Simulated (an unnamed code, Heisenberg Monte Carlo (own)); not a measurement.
# MnF3: the spin model worked by hand

Given the computed couplings of MnF3, work out by hand what they imply, and check the program's own numbers.

Calculated with the unnamed code; LDA with U = 3.2 eV on Mn d; plane-wave spin-polarised DFT, collinear, default PAW files, exchange couplings from one run's states.

In doubt: couplings from runs with rigid moments are approximate, which bears on exchange couplings and what follows from them.

## (1) Starting point

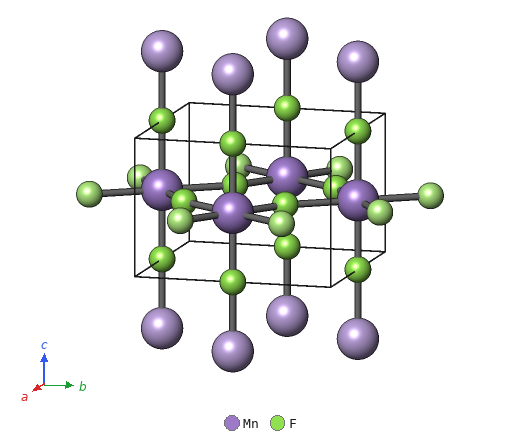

The starting structure, seen slightly off an axis (manganese light purple, fluorine green). Some periodic images of atoms are drawn too.

## (2) Given

input.yaml reads:

```yaml
crystal:
  lattice:
    - [5.403362, 0.0, 0.0]
    - [0.0, 5.595392, 0.0]
    - [0.0, 0.0, 3.871361]
  atoms:
    - { symbol: Mn, position: [0.5, 0.0, 0.5], spin: 3.3 }
    - { symbol: Mn, position: [0.0, 0.5, 0.5], spin: 3.3 }
    - { symbol: F, position: [0.5, 0.0, 0.0] }
    - { symbol: F, position: [0.280777, 0.310064, 0.5] }
    - { symbol: F, position: [0.219223, 0.810064, 0.5] }
    - { symbol: F, position: [0.0, 0.5, 0.0] }
    - { symbol: F, position: [0.780777, 0.189936, 0.5] }
    - { symbol: F, position: [0.719223, 0.689936, 0.5] }
magnetization:
  spin_polarized: true
kpoints:
  mp_grid: { grid: [6, 6, 8] }
  band_path:
    path:
      - [0.0, 0.0, 0.0]
      - [0.5, 0.0, 0.0]
      - [0.5, 0.5, 0.0]
      - [0.0, 0.5, 0.0]
      - [0.0, 0.0, 0.0]
      - [0.0, 0.0, 0.5]
      - [0.5, 0.0, 0.5]
    npoints: 11
hamiltonian:
  xc: lda
  hubbard:
    sites: [{ species: Mn, l: d, u_eff: 3.2, starting_ns: occupation_matrices }]
    projectors: ortho-atomic
scf:
  occupations: { method: fermi_dirac, width: 0.1 }
  lower_state_search: "off"
output:
  write_bands: true
  eigenstates:
    nscf_kmesh: { grid: [6, 6, 8] }
    top_band: c72
    exchange_couplings: { magnetic: [{ species: Mn }] }
checkpoint:
  read: ground.run
```

Command:

```console
dft run input.yaml --threads 4 --pin off --max-ram 8192MiB --backend cpu --events-out ev --progress --plain --runs-dir out
```

Numbers of over 12 decimals in the logs are rounded to 6 here.

What it wrote:

```text
[...]
k-point 0 ↑: bands = [... 32 lower, -0.7255, -0.6805, -0.6666, -0.6322, 0.1618, 0.2788, 0.2814, 0.3649, ... 8 higher]
  k-point 1 ↑: bands = [... 32 lower, -0.6578, -0.6349, -0.6247, -0.3865, 0.2715, 0.2742, 0.4365, 0.4921, ... 8 higher]
  k-point 2 ↑: bands = [... 32 lower, -0.5163, -0.3138, -0.2238, -0.2173, 0.2630, 0.2667, 0.5001, 1.0705, ... 8 higher]
  k-point 79 ↓: bands = [... 32 lower, 5.1314, 5.1314, 5.2177, 5.2177, 5.5079, 5.5079, 5.6526, 5.6526, ... 8 higher]
Occupation matrices written to <dir>
[key lines of the parts left out:]
SCF converged after 13 iterations
Magnetization: 8.0000 μB (40.0000 up, 32.0000 down)
Free energy (F): -12443.514414 eV
Fermi energy:    1.693060 eV
```

Elapsed: 13 min, on 4 threads of Arm Neoverse V1, shared host; peak memory 2.5 GiB.

This run about the ferromagnetic state, at constrained moments, gave the couplings below. The convention is E = −Σ J_ij e_i·e_j over ordered pairs of unit vectors, so every pair counts twice and J > 0 favours parallel moments. The Mn atoms that carry the moments see the same couplings, so one of them stands for all; s is +1 for neighbours whose moment is parallel in this state and −1 for opposed ones.

```tsv
distance (Å)	neighbours z	s	J (meV)
3.87	2	+1	6.06
3.89	4	+1	10.2
```

Shells beyond 3.89 Å are left out: from this cut on the running sum stays, over the next shells, within 2.5 % of the sum out to 11.7 Å, so closeness to the program's value is partly built in; the exercise shows the formula.

## (3) Mean-field temperature

In mean field each spin sees h = 2 J₀ m along its own direction, with J₀ = Σ z s J (the 2 comes from counting each pair twice). For classical unit spins m = coth x − 1/x with x = h/k_BT, which is x/3 for small x, so order sets in at k_BT = 2 J₀/3.

| distance (Å) | z × s × J | term (meV) | running J₀ (meV) | 2 J₀/3k_B (K) |
| --- | --- | --- | --- | --- |
| 3.87 | 2 × (+1) × (6.06) | 12.1 | 12.1 | 93.8 |
| 3.89 | 4 × (+1) × (10.2) | 40.8 | 52.9 | 409 |

With k_B = 0.08617 meV/K: T = 2 × 52.92 / (3 × 0.08617) = 409 K. The program, summing all shells, gives 410 K.

## (4) A check against total energies

The energy of a collinear order is −Σ z s J a spin, with the signs s of that order. Summed by program over every pair out to 11.7 Å, against the free energies of self-consistent runs at a smearing of 0.1 eV (meV a magnetic atom, above «ferro ++»; q in fractions of the reciprocal vectors of the smallest cell):

| typed order | from the couplings | self-consistent | largest moment (μB) |
| --- | --- | --- | --- |
| antiferro q=(0,0,1/2) +−+− | 24.4 | 18.5 | 3.28 |
| antiferro q=(1/2,0,0) +−+− | 40.1 | 40.6 | 3.27 |
| antiferro q=(1/2,1/2,1/2) +−+− | 64.4 | 67.2 | 3.30 |
| antiferro +− | 80.9 | 85.0 | 3.24 |

## (5) Outcome

```json
{"J₀ from the table": "52.9 meV", "mean-field temperature by hand": "409 K", "mean-field temperature of the program": "410 K"}
```

**Reading.** The table gives J₀ = 52.9 meV and a mean-field temperature of 409 K, 0.18 % from the program's value. Summed by distance, the neighbours at 3.89 Å support the order most, with 40.8 meV. The couplings miss the energies of the other orders by up to 32 %; leaving out the last 1 Å of pairs moves the sums by up to 0.228 meV. Fluctuations lower the estimate: 269 K by Tyablikov, 282 K by Monte Carlo (own code), smoothed heat-capacity peak and 309 K by its susceptibility peak, against 410 K in mean field.

To bear in mind: Couplings at another state differ pair by pair by 28 % of their summed size (both at rigid moments); this tests the other formula, not the couplings tabled. In sibling runs with other settings (the kind of rotation and the Hubbard U; 7 of 7 at rigid moments) the mean-field temperature, where this order stays the lowest by its couplings, runs from 362 to 464 K. This exercise is set only for crystals whose listed pairs give the program's mean-field value within 4 %, so that agreement is no test of the method. Temperatures are for classical spins of fixed length. The cell is a computed entry of a database, at its computed volume; whether it is the phase that this substance takes at low temperature was not checked, so the results belong to this structure alone. The program's own search for lower states was off in the run that this rests on. This state has no gap, for one spin at least. Whether the real crystal is a metal was not checked: correlation or a distortion that this level or cell lacks can open a gap in such compounds, and a U can create order in a metal.

[Logs and program files are shortened in this print: banners, set-up blocks, solver, clock and traceback lines can be left out without a mark of their own.]

[Logs are printed without paths, hosts, clocks, repeated set-up lines and the standing remarks that a program may print on its own settings, such as how far it seeks lower states.]

[Hosts, paths, dates, database ids (printed as entryN), source tags and the programs' standing remarks are cut or masked in the printed files.]

[Where a cell is said to come from a database of computed structures, the database is the Materials Project.]
